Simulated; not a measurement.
# An extra electron or hole in a frame of ionic liquid BMIM+ FSI- from 400 K (170 atoms)

Aim: add and remove one electron in a frame of ionic liquid BMIM+ FSI- from 400 K (170 atoms), with atoms held and relaxed, and read trapping energy and localisation.

Calculated with an electronic-structure code; Kohn-Sham DFT, PBE+D3(BJ), PAW (set soft_2), plane waves.

### 1. Starting point

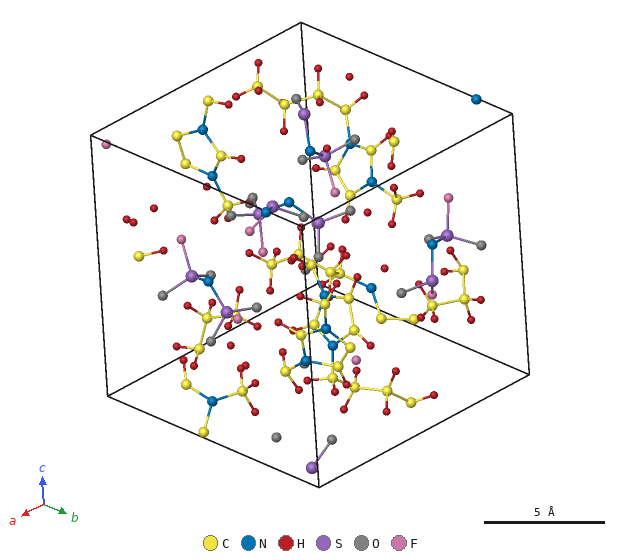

The starting structure, seen from a free direction (carbon yellow, nitrogen blue, hydrogen red, sulfur purple, oxygen grey, fluorine pink). Bonds to atoms that aren't drawn are left out. Some periodic images of atoms are drawn too.

The cell holds 170 atoms: 40 C, 15 N, 75 H, 10 S, 20 O and 10 F. Its edges and angles: a = 12.514 Å, b = 12.514 Å, c = 12.514 Å, α = 90.0°, β = 90.0°, γ = 90.0°. 5 BMIM+, 5 FSI- placed at random, at 1.35 g/cm³; overlaps pushed apart, then 10 ps at 700 K with MMFF94 bonds, angles, torsions, charges and radii (Halgren, J. Comput. Chem. 17, 490 (1996)) in harmonic and 12-6 forms; charges of ions scaled by 0.8. Snapshot after 30 ps at 400 K and fixed volume.

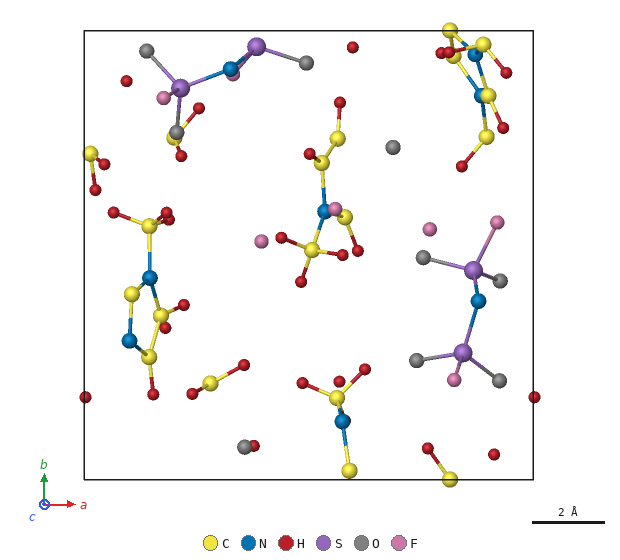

A slice 6 Å thick through the middle of the cell. Bonds to atoms that aren't drawn are left out.

What the set-up can't give: The network of contacts between molecules at the start is that of the classical potential that made the cell, and needn't be the one that DFT or experiment would give. Sampling is at Γ alone, for a cell whose shortest periodic width is 13 Å. The liquid is relaxed first, so the results are those of a frozen frame at zero temperature.

### 2. Single point at the start

The forces at the start show how far the geometry lies from a minimum of this functional.

input.yaml reads:

```yaml
crystal:
  lattice:
    - [12.51389, 0.0, 0.0]
    - [0.0, 12.51389, 0.0]
    - [0.0, 0.0, 12.51389]
  atoms:
    - { symbol: C, position: [0.31558, 0.11596, 0.25005] }
    - { symbol: C, position: [0.2809, 0.21417, 0.30792] }
    - { symbol: C, position: [0.21329, 0.29094, 0.2368] }
    - { symbol: C, position: [0.12524, 0.24235, 0.17687] }
    - { symbol: "N", position: [0.06116, 0.32334, 0.12183] }
    - { symbol: C, position: [0.08686, 0.38946, 0.03913] }
    - { symbol: C, position: [0.00038, 0.45624, 0.02193] }
    - { symbol: "N", position: [0.91705, 0.42034, 0.09164] }
    - { symbol: C, position: [0.81052, 0.45721, 0.09742] }
    - { symbol: C, position: [0.96046, 0.34468, 0.14884] }
    - { symbol: H, position: [0.24384, 0.06805, 0.25121] }
    - { symbol: H, position: [0.3773, 0.07502, 0.30554] }
    - { symbol: H, position: [0.34669, 0.13244, 0.16836] }
    - { symbol: H, position: [0.24039, 0.19082, 0.3852] }
    - { symbol: H, position: [0.35557, 0.25518, 0.33086] }
    - { symbol: H, position: [0.27302, 0.34037, 0.18464] }
    - { symbol: H, position: [0.18025, 0.33778, 0.30307] }
    - { symbol: H, position: [0.06995, 0.20347, 0.23133] }
    - { symbol: H, position: [0.15292, 0.1821, 0.12524] }
    - { symbol: H, position: [0.15942, 0.38798, 0.99627] }
    - { symbol: H, position: [0.97726, 0.52514, 0.97683] }
    - { symbol: H, position: [0.7857, 0.48606, 0.0169] }
    - { symbol: H, position: [0.75906, 0.40219, 0.14326] }
    - { symbol: H, position: [0.81455, 0.52619, 0.15426] }
    - { symbol: H, position: [0.91784, 0.29421, 0.20576] }
    - { symbol: C, position: [0.38911, 0.82779, 0.00143] }
    - { symbol: C, position: [0.48325, 0.81478, 0.0818] }
    - { symbol: C, position: [0.52511, 0.70302, 0.0748] }
    - { symbol: C, position: [0.61676, 0.6955, 0.14807] }
    - { symbol: "N", position: [0.59326, 0.68146, 0.2563] }
    - { symbol: C, position: [0.56414, 0.75913, 0.32998] }
    - { symbol: C, position: [0.52873, 0.70503, 0.41729] }
    [... 132 atom lines left out ...]
    - { symbol: O, position: [0.36894, 0.34378, 0.98679] }
    - { symbol: F, position: [0.33687, 0.51852, 0.03291] }
    - { symbol: S, position: [0.35859, 0.4543, 0.80201] }
    - { symbol: O, position: [0.36368, 0.34929, 0.75318] }
    - { symbol: O, position: [0.25524, 0.49614, 0.83531] }
    - { symbol: F, position: [0.39436, 0.53031, 0.70445] }
kpoints:
  mp_grid: { grid: [1, 1, 1] }
hamiltonian:
  xc: pbe
  dispersion: d3bj
scf:
  occupations: { method: fixed }
output:
  forces: true
```

Command:

```bash
dft run input.yaml --threads 4 --pin off --max-ram 8192MiB --backend cpu --events-out ev --progress --plain --runs-dir out
```

Numbers of over 12 decimals in the logs are rounded to 6 here.

What it wrote:

```text
Engine: dft, aarch64-unknown-linux-gnu
Pseudopotentials: kind: paw
Pseudopotential: C, paw, valence charge 4, recommended cutoff 420 eV (normal), C.paw
Pseudopotential: N, paw, valence charge 5, recommended cutoff 420 eV (normal), N.paw
Pseudopotential: H, paw, valence charge 1, recommended cutoff 420 eV (normal), H.paw
Pseudopotential: S, paw, valence charge 6, recommended cutoff 420 eV (normal), S.paw
Pseudopotential: O, paw, valence charge 6, recommended cutoff 420 eV (normal), O.paw
Pseudopotential: F, paw, valence charge 7, recommended cutoff 420 eV (normal), F.paw
[... 5 lines on functional and potentials left out ...]
Crystal: 170 atoms, lattice volume = 1959.643 Å³
Basis set: ecut = 420 eV, 38401 PW (Γ), exchange–correlation on 180×180×180 points (8 copies of the dense FFT grid, shifted against one another)
Bands: 450, of which v1, the nominal top of the filled ones, is band 280 counted from 1 (279 counted from 0)
Symmetry: 1 space group operations
Space group: P1 (ITA 1), of the structure as read, at distance tolerance 1.3e-4 Å
k-points: 1
[... 13 lines on functional and potentials left out ...]
Initial density: superposition of atomic densities (neutral atoms: chi_scale 0, normalization atom), corrected by the library's trained network
Initial wavefunctions: pseudopotential atomic-orbital guess
Functional: x = pbe(κ = 0.804, μ = 0.219515), c = pbe(β = 0.066725)
SCF iter   1: F=—  HF=-45433.199924 eV  |F-HF|=—  |Δ(HF+E_count)|=         —  Δρ=6.06e-3  dr2=1.40e0  ethr=1.77e-3  ⟨swp⟩=4.0  Hψ=1527  notcnv=0  defer=164
preconditioner: auto → Resta (q_TF=auto, 2.214 Å⁻¹)  ε∞=2.5  [insulator: Δε(μ)=3.586 eV  Ē_g=16.010 eV  n_scr=364 (ndim 8)  ℏωp=19.5 eV  f_vac=0.268  ε∞_Penn≈2.5]
SCF iter   2: F=—  HF=-45432.778243 eV  |F-HF|=—  |Δ(HF+E_count)|=   4.22e-1  Δρ=2.97e-3  dr2=3.17e-1  ethr=2.49e-4  ⟨swp⟩=3.0  Hψ=722  notcnv=0  defer=168
SCF iter   3: F=—  HF=-45432.717472 eV  |F-HF|=—  |Δ(HF+E_count)|=   6.08e-2  Δρ=1.66e-3  dr2=8.11e-2  ethr=5.66e-5  ⟨swp⟩=2.0  Hψ=529  notcnv=0  defer=84
automatic band count: iteration 3 solves 366 bands in place of 450: the levels show a gap, and the empty bands left out lie too high to hold charge; the band table lists the bands solved (type scf.n_extra_bands for more)
SCF iter   4: F=—  HF=-45432.695483 eV  |F-HF|=—  |Δ(HF+E_count)|=   2.20e-2  Δρ=7.54e-4  dr2=1.25e-2  ethr=1.45e-5  ⟨swp⟩=3.0  Hψ=642  notcnv=0  defer=84
SCF iter   5: F=—  HF=-45432.693063 eV  |F-HF|=—  |Δ(HF+E_count)|=   2.42e-3  Δρ=3.60e-4  dr2=2.41e-3  ethr=2.24e-6  ⟨swp⟩=2.0  Hψ=564  notcnv=0  defer=84
SCF iter   6: F=—  HF=-45432.692860 eV  |F-HF|=—  |Δ(HF+E_count)|=   2.03e-4  Δρ=1.41e-4  dr2=3.96e-4  ethr=4.31e-7  ⟨swp⟩=2.0  Hψ=553  notcnv=0  defer=82
SCF iter   7: F=—  HF=-45432.692870 eV  |F-HF|=—  |Δ(HF+E_count)|=   1.04e-5  Δρ=4.11e-5  dr2=3.22e-5  ethr=7.06e-8  ⟨swp⟩=2.0  Hψ=553  notcnv=0  defer=81
SCF iter   8: F=—  HF=-45432.696667 eV  |F-HF|=—  |Δ(HF+E_count)|=   3.80e-3  Δρ=2.22e-5  dr2=8.39e-6  ethr=5.74e-9  ⟨swp⟩=2.0  Hψ=637  notcnv=0  defer=79
SCF iter   9: F=—  HF=-45432.696668 eV  |F-HF|=—  |Δ(HF+E_count)|=   8.50e-7  Δρ=7.41e-6  dr2=1.04e-6  ethr=1.50e-9  ⟨swp⟩=2.0  Hψ=559  notcnv=0  defer=79
SCF iter  10: F=—  HF=-45432.696668 eV  |F-HF|=—  |Δ(HF+E_count)|=   1.82e-7  Δρ=2.79e-6  dr2=1.68e-7  ethr=1.86e-10  ⟨swp⟩=2.0  Hψ=553  notcnv=0  defer=79
SCF iter  11: F=-45432.696668 eV  HF=-45432.696668 eV  |F-HF|=1.21e-9  |Δ(HF+E_count)|=   1.26e-8  Δρ=1.01e-6  dr2=2.14e-8  ethr=1.79e-11  ⟨swp⟩=4.0  Hψ=1128  notcnv=0
SCF 1 converged in 11 iterations: F = -45432.696668 eV  dr2 = 2.14e-8
  greatest PAW one-centre occupation: 0.937 electrons in one spin orbital (limit 2), on the F atom at site 147 (counted from 0), in its partial waves of l = 0
SCF converged after 11 iterations
Free energy (F): -45432.696668 eV
Harris-Foulkes:  -45432.696668 eV  (|F-HF|=1.21e-9)
Internal energy: -45432.696668 eV  (E = F + TS)
E sigma→0 (E₀):  -45432.696668 eV
Fermi energy:    -0.258458 eV
--- Per-component energies (eV) ---
  E_band       = -4647.614754
  E_kinetic    = 13475.265424
  E_local      = -49070.048430  (includes V_loc(G=0)·N_el)
  E_nonlocal   = 3866.923135
  E_hartree    = 18665.546379
  E_xc         = -6750.080259
  E_vxc        = -8185.681581  (∫ρ·V_xc dr)
  E_paw        = -17116.830159  (= ΣΔE_a)
  E_vpaw       = -2065.134193  (= ΣTr[D̂ρ^β])
  E_aug_tail   = -0.032649  (compensation charges beyond the density's cutoff)
  E_ewald      = -8493.204313
  E_disp       = -10.235794  (pairwise vdW)
  E_smearing   = -0.000000  (= −TS)
  E_closure    = -0.000000  (closes the sum)
  Σ components = -45432.696668   (vs F -45432.696668, Δ=0.00e0)
--- Forces (eV/Å), atoms counted from 1 ---
  atom   1  C      1.20257966    -1.04467888     1.09264349
  atom   2  C      0.32736713     0.54497298     0.01135377
  atom   3  C      2.56944779     1.37833538     1.65068601
  atom   4  C     -0.91006213     0.35717334     0.39757973
  atom   5  N     -0.41749614    -0.27808471    -0.29452006
  atom   6  C     -1.03847125     1.71592343    -0.38107145
  atom   7  C     -1.07726624    -0.82749394     0.74566583
  atom   8  N      2.81524076    -0.19210076    -1.37458081
  atom   9  C     -0.75695058     1.85123182     1.03903157
  atom  10  C     -0.95800556    -2.37074250     1.71453231
  atom  11  H     -0.14180765    -1.00708519    -0.69618366
  atom  12  H     -0.97783091     0.46863231    -1.51174263
  atom  13  H     -0.16462213    -0.25092654     0.49180929
  atom  14  H      0.21168291     0.31384945    -0.95233626
[...]
atom 169  O      0.40441171    -0.32414418    -0.16823630
  atom 170  F     -0.95128141    -0.15047466    -0.01018092
  max |Σ_I F_I| component: 2.25e-5 eV/Å
```

It took 22 s on 4 threads of Arm Neoverse V1, shared host; peak memory 2.5 GiB.

Reading the cycles: dr2 is the Hartree energy of the density residual (eV), the measure of convergence; HF is the Harris–Foulkes estimate of the energy, which meets the free energy F at convergence.

The r.m.s. force at the start is 1.2 eV/Å.

[end of part 1 of 5]

[Logs are printed without paths, hosts, clocks, repeated set-up lines and the standing remarks that a program may print on its own settings, such as how far it seeks lower states.]

[Hosts, paths, dates, database ids (printed as entryN), source tags and the programs' standing remarks are cut or masked in the printed files.]

[The MMFF94 radii named for the starting cell were scaled by 0.96; in molecules described by MMFF94, hydrogen bound to N, O or S took a small fixed 12-6 site in their place.]
